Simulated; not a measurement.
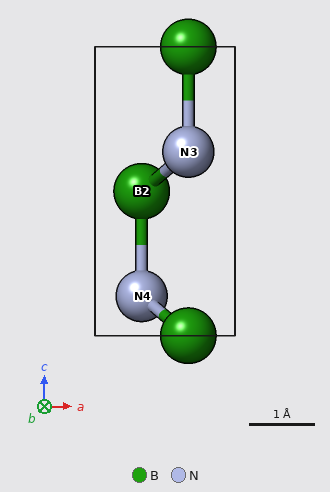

The structure as given in the input (ball-and-stick view of the cell of the calculation, along the b axis; atoms are numbered from 1 in the order of the input).

# BN: a changed input and its effect

System: BN (4 atoms in the cell).
Method of the first run: DFT PBE, scalar-relativistic, plane waves, PAW, no spin polarisation.

The structure derives from a Materials Project entry. Text and figures count atoms from 1; the logs count them from 0 in places.

Input file, the first run:
```yaml
crystal:
  lattice:
    - [2.4899120878, 0.0, 0.0]
    - [-1.2449560439, 2.1563271213, 0.0]
    - [0.0, 0.0, 4.4469829889]
  atoms:
    - { symbol: B, position: [0.6666666667, 0.3333333333, 0.9998064452] }
    - { symbol: B, position: [0.3333333333, 0.6666666667, 0.4998064452] }
    - { symbol: "N", position: [0.6666666667, 0.3333333333, 0.6370291364] }
    - { symbol: "N", position: [0.3333333333, 0.6666666667, 0.1370291364] }
basis:
  ecutwfc: 520.0
kpoints:
  mp_grid: { grid: [12, 12, 6] }
hamiltonian:
  xc: pbe
scf:
  occupations: { method: gaussian, width: 0.05 }
output:
  forces: true
  stress: true
  eigenvalues: true
```

Command:
```bash
dft run input.yaml --threads 1 --pin off --max-ram 2048MiB --backend cpu --events-out ev --progress --plain --runs-dir out
```

Hardware: 1 thread of Arm Neoverse V1, 24 GiB of memory available, shared host.

Output, shortened to warnings, some set-up lines, iterations and results (the first run):
```
Basis set: ecut = 520 eV, 665 PW (Γ), exchange–correlation on 40×40×72 points (8 copies of the dense FFT grid, shifted against one another)
Symmetry: 12 space group operations
k-points: 76 of 864 (time reversal used)
Initial density: superposition of atomic densities (neutral atoms: chi_scale 0, normalization atom), corrected by the library's trained network
[...]
SCF iter   1: F=—  HF=-1084.150896 eV  |F-HF|=—  |Δ(HF+E_count)|=         —  Δρ=3.57e-3  dr2=1.47e-3  ethr=1.77e-3  ⟨swp⟩=5.6  Hψ=4915  notcnv=0
SCF iter   2: F=—  HF=-1084.151196 eV  |F-HF|=—  |Δ(HF+E_count)|=   3.00e-4  Δρ=1.34e-3  dr2=1.77e-4  ethr=9.20e-6  ⟨swp⟩=2.7  Hψ=2129  notcnv=0
SCF iter   3: F=—  HF=-1084.151351 eV  |F-HF|=—  |Δ(HF+E_count)|=   1.56e-4  Δρ=6.50e-4  dr2=2.85e-5  ethr=1.11e-6  ⟨swp⟩=2.6  Hψ=1536  notcnv=0
SCF iter   4: F=—  HF=-1084.151418 eV  |F-HF|=—  |Δ(HF+E_count)|=   6.70e-5  Δρ=8.88e-5  dr2=7.06e-7  ethr=1.78e-7  ⟨swp⟩=2.2  Hψ=1435  notcnv=0
SCF iter   5: F=-1084.151420 eV  HF=-1084.151420 eV  |F-HF|=9.77e-9  |Δ(HF+E_count)|=   1.53e-6  Δρ=9.81e-6  dr2=9.22e-9  ethr=4.41e-9  ⟨swp⟩=2.0  Hψ=1505  notcnv=0
SCF iter   6: F=-1084.151420 eV  HF=-1084.151420 eV  |F-HF|=2.71e-10  |Δ(HF+E_count)|=   1.22e-8  Δρ=1.06e-6  dr2=8.41e-11  ethr=5.76e-11  ⟨swp⟩=1.6  Hψ=2777  notcnv=0
SCF 1 converged in 6 iterations: F = -1084.151420 eV  dr2 = 8.41e-11
SCF converged after 6 iterations
Free energy (F): -1084.151420 eV
Harris-Foulkes:  -1084.151420 eV  (|F-HF|=2.71e-10)
Internal energy: -1084.151420 eV  (E = F + TS)
E sigma→0 (E₀):  -1084.151420 eV
Fermi energy:    13.611435 eV
--- Per-component energies (eV) ---
  E_band       = 51.768148
  E_kinetic    = 369.679036
  E_local      = -353.055768  (includes V_loc(G=0)·N_el)
  E_nonlocal   = 113.270704
  E_hartree    = 99.277464
  E_xc         = -186.458837
  E_vxc        = -231.899099  (∫ρ·V_xc dr)
  E_paw        = -412.813605  (= ΣΔE_a)
  E_vpaw       = -44.781593  (= ΣTr[D̂ρ^β])
  E_aug_tail   = 0.000018  (compensation charges beyond the density's cutoff)
  E_ewald      = -714.050431
  E_smearing   = -0.000000  (= −TS)
  E_closure    = 0.000000  (closes the sum)
  Σ components = -1084.151420   (vs F -1084.151420, Δ=0.00e0)
--- Forces (eV/Å), atoms counted from 1 ---
  atom   1  B     -0.00000000    -0.00000000     1.23577513
  atom   2  B      0.00000000     0.00000000     1.23577513
  atom   3  N      0.00000000     0.00000000    -1.23577372
  atom   4  N      0.00000000    -0.00000000    -1.23577372
  max |Σ_I F_I| component: 2.81e-6 eV/Å
--- Stress (GPa, compression-positive) ---
       25.052305      -0.000000      -0.000000
       -0.000000      25.052305       0.000000
       -0.000000       0.000000     -49.896712
  P = ⅓ Tr σ = 0.0693 GPa (0.693 kbar)
```

The input of the second run differs as follows (lines with − go, lines with + come):
```diff
-    - [2.4899120878, 0.0, 0.0]
-    - [-1.2449560439, 2.1563271213, 0.0]
-    - [0.0, 0.0, 4.4469829889]
+    - [2.6115410997, 0.0, 0.0]
+    - [-1.3057705498, 2.2616609353, 0.0]
+    - [0.0, 0.0, 4.0424044682]
```

Predict how the results change.

With the same functional and potentials, the second run lies 9.4 meV per atom lower. The gap on the mesh goes from 4.06 to 4.70 eV. The pressure goes from 0.07 to 5.26 GPa. The largest force goes from 1.236 to 1.799 eV/Å. The number of SCF iterations is the same. The plane waves at Γ go from 665 to 627.

Output, shortened to warnings, some set-up lines, iterations and results (the second run):
```
Basis set: ecut = 520 eV, 627 PW (Γ), exchange–correlation on 40×40×64 points (8 copies of the dense FFT grid, shifted against one another)
Symmetry: 12 space group operations
k-points: 76 of 864 (time reversal used)
Initial density: superposition of atomic densities (neutral atoms: chi_scale 0, normalization atom), corrected by the library's trained network
[...]
SCF iter   1: F=—  HF=-1084.188376 eV  |F-HF|=—  |Δ(HF+E_count)|=         —  Δρ=2.53e-3  dr2=6.42e-4  ethr=1.77e-3  ⟨swp⟩=5.6  Hψ=4999  notcnv=0
SCF iter   2: F=—  HF=-1084.188792 eV  |F-HF|=—  |Δ(HF+E_count)|=   4.16e-4  Δρ=1.12e-3  dr2=9.72e-5  ethr=4.01e-6  ⟨swp⟩=2.0  Hψ=2102  notcnv=0
SCF iter   3: F=—  HF=-1084.188985 eV  |F-HF|=—  |Δ(HF+E_count)|=   1.93e-4  Δρ=3.62e-4  dr2=1.19e-5  ethr=6.08e-7  ⟨swp⟩=2.0  Hψ=1437  notcnv=0
SCF iter   4: F=—  HF=-1084.188997 eV  |F-HF|=—  |Δ(HF+E_count)|=   1.17e-5  Δρ=8.73e-5  dr2=7.23e-7  ethr=7.47e-8  ⟨swp⟩=2.0  Hψ=1500  notcnv=0
SCF iter   5: F=-1084.188998 eV  HF=-1084.188998 eV  |F-HF|=2.02e-8  |Δ(HF+E_count)|=   1.04e-6  Δρ=1.33e-5  dr2=1.47e-8  ethr=4.52e-9  ⟨swp⟩=2.0  Hψ=1510  notcnv=0
SCF iter   6: F=-1084.188998 eV  HF=-1084.188998 eV  |F-HF|=6.58e-10  |Δ(HF+E_count)|=   2.42e-8  Δρ=1.72e-6  dr2=2.70e-10  ethr=9.20e-11  ⟨swp⟩=1.8  Hψ=2963  notcnv=0
SCF 1 converged in 6 iterations: F = -1084.188998 eV  dr2 = 2.70e-10
SCF converged after 6 iterations
Free energy (F): -1084.188998 eV
Harris-Foulkes:  -1084.188998 eV  (|F-HF|=6.58e-10)
Internal energy: -1084.188998 eV  (E = F + TS)
E sigma→0 (E₀):  -1084.188998 eV
Fermi energy:    13.689346 eV
--- Per-component energies (eV) ---
  E_band       = 50.782456
  E_kinetic    = 370.863280
  E_local      = -358.939313  (includes V_loc(G=0)·N_el)
  E_nonlocal   = 113.704643
  E_hartree    = 101.209481
  E_xc         = -186.736808
  E_vxc        = -232.244230  (∫ρ·V_xc dr)
  E_paw        = -413.022932  (= ΣΔE_a)
  E_vpaw       = -45.020861  (= ΣTr[D̂ρ^β])
  E_aug_tail   = 0.000016  (compensation charges beyond the density's cutoff)
  E_ewald      = -711.267364
  E_smearing   = -0.000000  (= −TS)
  E_closure    = 0.000000  (closes the sum)
  Σ components = -1084.188998   (vs F -1084.188998, Δ=0.00e0)
--- Forces (eV/Å), atoms counted from 1 ---
  atom   1  B      0.00000000     0.00000000     1.79928170
  atom   2  B     -0.00000000    -0.00000000     1.79928170
  atom   3  N     -0.00000000    -0.00000000    -1.79927731
  atom   4  N     -0.00000000     0.00000000    -1.79927731
  max |Σ_I F_I| component: 8.78e-6 eV/Å
--- Stress (GPa, compression-positive) ---
      -19.370086      -0.000000       0.000000
       -0.000000     -19.370086       0.000000
        0.000000       0.000000      54.517378
  P = ⅓ Tr σ = 5.2591 GPa (52.591 kbar)
```

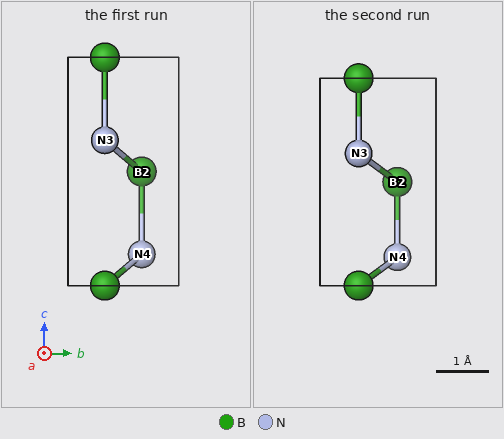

The two input geometries at one scale (ball-and-stick view of the cell of the calculation, along the a axis). The atoms keep their places relative to the cell (all moves are under 0.005 Å). The drawn cell changes at constant volume: a = b 2.490 → 2.612 Å (+4.9 %), c 4.447 → 4.042 Å (−9.1 %). Among the contacts that change: B–N 1.613 → 1.466 Å, B–N 1.562 → 1.607 Å.

The two runs side by side:

| quantity | the first run | the second run |
| --- | --- | --- |
| outcome | converged | converged |
| free energy per atom (eV) | −271.0379 | −271.0472 |
| gap on the mesh (eV) | 4.06 | 4.70 |
| pressure (GPa) | 0.07 | 5.26 |
| largest force (eV/Å) | 1.236 | 1.799 |
| SCF iterations | 6 | 6 |
| irreducible k-points | 76 | 76 |
| plane waves at Γ | 665 | 627 |
| wall time (shared host) | 2.8 s | 2.7 s |
